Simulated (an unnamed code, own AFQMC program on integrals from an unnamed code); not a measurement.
# SiNH2 (doublet): AFQMC on the coupled-cluster ladder at scale of all distances = 1.762, cc-pVDZ, part 2 of 2

unnamed code, Gaussian basis, and an in-house AFQMC program on its integrals; all values are calculated; cc-pVDZ, frozen cores.

## (9) CCSDT(Q) on UHF

The input, in.yaml:

```yaml
crystal:
  periodic: [false, false, false]
  atoms:
    - {symbol: Si, position_ang: [0.000000, 0.000000, 1.137427]}
    - {symbol: N, position_ang: [0.000000, 0.000000, -1.867608]}
    - {symbol: H, position_ang: [0.000000, 1.471257, -2.870297]}
    - {symbol: H, position_ang: [0.000000, -1.471257, -2.870297]}
basis:
  gaussian: {orbitals: cc-pVDZ}
magnetization: {spin_polarized: true, initial_magnetization: 1}
correlation: {method: ccsdt_q, electrons: outside_noble_gas}
```

The run is started by

```sh
> dft run in.yaml --threads 1 --pin off --events-out ev --progress --plain --max-ram 1382MiB
```

Standard output, shortened:

```text
Functional definition: HF
  name "HF"
  cite "Fock, Z. Phys. 61, 126 (1930) doi:10.1007/BF01340294"
  parent pbe
[...]
767 factors; integrals over basis functions are off by at most 2.0e-7 eV
[...]
mean field -9367.41989967 eV, -344.2463318476 hartree, gradient 3.1e-6 eV, S^2 3.252331; 26 other end points of the search recorded, 0 dependent functions left out
determinant -9367.41989967 eV, -344.2463318476 hartree, with singles and doubles -9372.72136570 eV, -344.4411571306 hartree
determinant -9367.30138689 eV, -344.2419765834 hartree, with singles and doubles -9372.60776309 eV, -344.4369823118 hartree
determinant -9367.29396965 eV, -344.2417040049 hartree, with singles and doubles -9372.60255400 eV, -344.4367908813 hartree
determinant -9367.06349877 eV, -344.2332343561 hartree, with singles and doubles -9372.37066310 eV, -344.4282690481 hartree
[...]
determinant -9367.29396965 eV, -344.2417040049 hartree, with singles and doubles -9372.69678362 eV, -344.4402537561 hartree
determinant -9367.06349877 eV, -344.2332343561 hartree, with singles and doubles -9372.47989037 eV, -344.4322830759 hartree
determinant -9367.05447461 eV, -344.2329027245 hartree, with singles and doubles -9372.45182236 eV, -344.4312515957 hartree
6 core orbitals not correlated: weight in the atoms' cores, before any rotation towards them, 1.000 or more for the frozen orbitals, at most 0.000 for the correlated occupied ones
reference -9367.41989967 eV, -344.2463318476 hartree; 6, 5 occupied and 30, 31 virtual orbitals, 767 factors
second order -3.69755218 eV of doubles, -0.00000000 eV of singles
cycle   1  -4.45215502 eV  change   -7.5e-1 eV  update   8.8e-2
[...]
cycle  53  -5.80214292 eV  change    7.1e-7 eV  update   1.9e-7
perturbative correction -0.02920197 eV, -0.0010731528 hartree
Total energy: -9373.25124456 eV, -344.4606298197 hartree
```

Wall time 34 s (1 thread of Intel Xeon Platinum 8488C (Sapphire Rapids), shared host); peak memory 0.29 GiB.

From the report: ⟨S²⟩ of the determinant 3.252 (pure doublet: 0.75); correlation -5.8313 eV; T1 0.101; largest double amplitude 0.20. The determinant is far from a pure spin state, so its energy mixes those of several spin states (harmless only where they are near-degenerate, as at dissociation).

## (10) Phaseless AFQMC, CISD trial on UHF

It reads the integrals that the CCSD(T) run on this determinant wrote.

The run is started by

```sh
> afqmc ham --method phaseless --trial cisd --walkers 60 --populations 1 --least-time 40 --time-step 0.005 --steps-per-block 50 --equilibration-blocks 40 --max-blocks 300 --target-error 0.0008 --factor-cut 1e-05 --start spin_pure --seed 7081 --release-times 0.24,0.51,0.99,1.62,2.4 --release-step 0.03 --release-every 4 --taylor-order 6
```

Standard output:

```text
orbitals 36  electrons 6 5  factors 231 of 410
reference energy -344.24632923 Eh
CCSD correlation -0.19906375 Eh in 20 cycles, weight of the determinant in the CISD state 0.6956
energy of the start -344.371734 Eh
 block  time / (1/Eh)  mean weight  energy / Eh
     1     0.250  1.0008  -344.402344
     2     0.500  0.9994  -344.420324
     3     0.750  1.0004  -344.436042
     4     1.000  1.0007  -344.441679
     5     1.250  1.0007  -344.438257
     6     1.500  1.0004  -344.444045
     7     1.750  0.9987  -344.458266
     8     2.000  1.0007  -344.456560
     9     2.250  1.0007  -344.452710
    10     2.500  1.0009  -344.459931
    17     4.250  1.0007  -344.464374
    25     6.250  1.0014  -344.450137
    33     8.250  1.0008  -344.451306
    41    10.250  1.0008  -344.446967
    49    12.250  1.0007  -344.449392
    57    14.250  1.0002  -344.466797
    65    16.250  0.9986  -344.461033
    73    18.250  1.0020  -344.456477
    81    20.250  0.9998  -344.466118
    89    22.250  1.0004  -344.452569
    97    24.250  1.0004  -344.454073
   105    26.250  0.9991  -344.473156
   113    28.250  1.0029  -344.461808
   121    30.250  0.9999  -344.442985
   129    32.250  1.0006  -344.465524
   137    34.250  0.9961  -344.450440
   145    36.250  1.0013  -344.482209
   153    38.250  0.9978  -344.461588
   161    40.250  1.0027  -344.460783
   169    42.250  1.0008  -344.454027
   177    44.250  1.0011  -344.467963
   185    46.250  1.0009  -344.468869
   193    48.250  1.0016  -344.476794
   201    50.250  1.0005  -344.454600
   209    52.250  1.0018  -344.463617
   217    54.250  1.0017  -344.462277
   225    56.250  1.0010  -344.469227
   233    58.250  1.0033  -344.467697
   241    60.250  0.9999  -344.453537
   249    62.250  1.0049  -344.452056
   257    64.250  1.0020  -344.459439
   265    66.250  1.0007  -344.468317
   273    68.250  1.0009  -344.455789
   281    70.250  1.0004  -344.462236
   289    72.250  0.9997  -344.460382
   297    74.250  0.9977  -344.462374
   305    76.250  1.0010  -344.460707
   313    78.250  0.9997  -344.442960
   321    80.250  1.0005  -344.465388
   329    82.250  0.9994  -344.461741
   337    84.250  1.0002  -344.460170
blocks merged  error / Eh  count
     1  0.000539  300
     2  0.000633  150
     4  0.000719  75
     8  0.000821  37
    16  0.000933  18
    32  0.000541  9
released: time / (1/Eh)  energy / Eh  error  mean overlap
  0.24  -344.463549  0.001243  1.0015
  0.51  -344.464451  0.001069  1.0013
  0.99  -344.463723  0.001595  1.0110
  1.62  -344.464666  0.002036  0.9789
  2.40  -344.462740  0.004199  1.0368
energy -344.462055 +/- 0.000933 Eh
```

Hardware: 1 thread of Intel Xeon Platinum 8488C (Sapphire Rapids), shared host.

Energy -9373.2900 ± 0.0254 eV. Caveats: constraint bias not in the error; large difference.

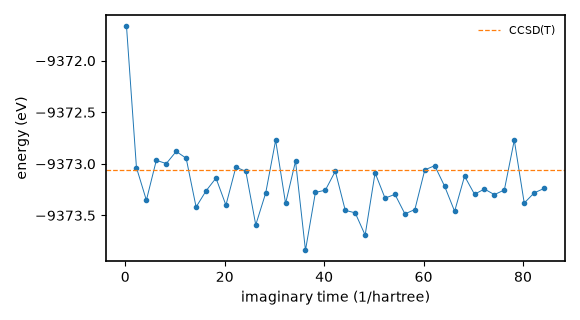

Block energies along the walk.

## (11) Phaseless AFQMC, single-determinant trial on UHF

It reads the integrals that the CCSD(T) run on this determinant wrote.

The run is started by

```sh
> afqmc ham --method phaseless --trial hf --walkers 120 --populations 1 --least-time 40 --time-step 0.005 --steps-per-block 20 --equilibration-blocks 160 --max-blocks 600 --target-error 0.0024000000000000002 --factor-cut 1e-05 --start spin_pure --seed 1983 --taylor-order 6
```

Standard output:

```text
orbitals 36  electrons 6 5  factors 231 of 410
reference energy -344.24632923 Eh
CCSD correlation -0.19906375 Eh in 20 cycles, weight of the determinant in the CISD state 0.6956
energy of the start -344.277626 Eh
 block  time / (1/Eh)  mean weight  energy / Eh
     1     0.100  1.0017  -344.316689
     2     0.200  1.0023  -344.345998
     3     0.300  0.9998  -344.375693
     4     0.400  1.0025  -344.392805
     5     0.500  1.0001  -344.409386
     6     0.600  1.0001  -344.412986
     7     0.700  1.0013  -344.423433
     8     0.800  0.9973  -344.434828
     9     0.900  1.0016  -344.446873
    10     1.000  1.0006  -344.450137
    15     1.500  1.0023  -344.464139
    29     2.900  1.0007  -344.481704
    43     4.300  0.9999  -344.449220
    57     5.700  0.9996  -344.440333
    71     7.100  0.9997  -344.487272
    85     8.500  1.0003  -344.451034
    99     9.900  1.0003  -344.455856
   113    11.300  0.9970  -344.450043
   127    12.700  1.0001  -344.446310
   141    14.100  0.9987  -344.464292
   155    15.500  1.0008  -344.478460
   169    16.900  0.9999  -344.509234
   183    18.300  1.0012  -344.447980
   197    19.700  1.0018  -344.485335
   211    21.100  0.9988  -344.447437
   225    22.500  1.0006  -344.455325
   239    23.900  1.0002  -344.482322
   253    25.300  1.0016  -344.482501
   267    26.700  0.9999  -344.477393
   281    28.100  1.0008  -344.445903
   295    29.500  1.0003  -344.445927
   309    30.900  1.0002  -344.451594
   323    32.300  0.9999  -344.460432
   337    33.700  1.0018  -344.474427
   351    35.100  0.9998  -344.455501
   365    36.500  0.9995  -344.468366
   379    37.900  0.9995  -344.470305
   393    39.300  0.9967  -344.435438
   407    40.700  0.9985  -344.492012
   421    42.100  0.9977  -344.473605
   435    43.500  1.0002  -344.486493
   449    44.900  0.9995  -344.468961
   463    46.300  1.0010  -344.482370
   477    47.700  0.9981  -344.474168
   491    49.100  0.9977  -344.451735
   505    50.500  0.9997  -344.456065
   519    51.900  0.9981  -344.478118
   533    53.300  1.0000  -344.461359
   547    54.700  1.0021  -344.465200
blocks merged  error / Eh  count
     1  0.000786  400
     2  0.001040  200
     4  0.001368  100
     8  0.001727  50
    16  0.002030  25
    32  0.002201  12
energy -344.465346 +/- 0.002030 Eh
```

Energy -9373.3796 ± 0.0552 eV. Caveats: constraint bias not in the error; large difference.

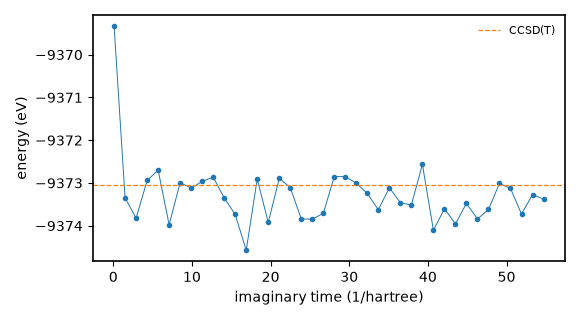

Block energies along the walk.

## (12) All levels side by side

On the UHF determinant, counted from CCSDT(Q) (a yardstick, not exact):

| level | energy (eV) | from CCSDT(Q) (kcal/mol) | statistical error (kcal/mol) |
| --- | --- | --- | --- |
| HF | -9367.4198 | +134.48 |  |
| MP2 | -9371.1174 | +49.21 |  |
| CCSD | -9372.8366 | +9.56 |  |
| CCSD(T) | -9373.0584 | +4.45 |  |
| CCSDT(Q) | -9373.2512 | 0.00 |  |
| Phaseless AFQMC, CISD trial, step 0.005, 60 walkers | -9373.2900 | -0.89 | 0.59 |
| Phaseless AFQMC, single-determinant trial, step 0.005, 120 walkers | -9373.3796 | -2.96 | 1.27 |

The functionals' totals stand on their own zeros and serve differences with other points: PBE -9383.568 eV; r2SCAN -9387.690 eV; PBE0 -9383.924 eV; B3LYP -9389.820 eV; wB97M-V -9387.546 eV; B2PLYP -9384.006 eV.

## (13) Results

What follows sums up all 2 parts.

| quantity | value |
| --- | --- |
| CCSD(T) on UHF from CCSDT(Q) | +4.45 kcal/mol |
| Phaseless AFQMC, CISD trial on UHF from CCSDT(Q) | -0.89 ± 0.59 kcal/mol |
| Phaseless AFQMC, single-determinant trial on UHF from CCSDT(Q) | -2.96 ± 1.27 kcal/mol |

What this shows: On UHF the phaseless walk with the CISD trial lies -0.89 kcal/mol from CCSDT(Q), within three error bars. Error bars are statistical and leave out the constraint, the time step and what remains of the start.
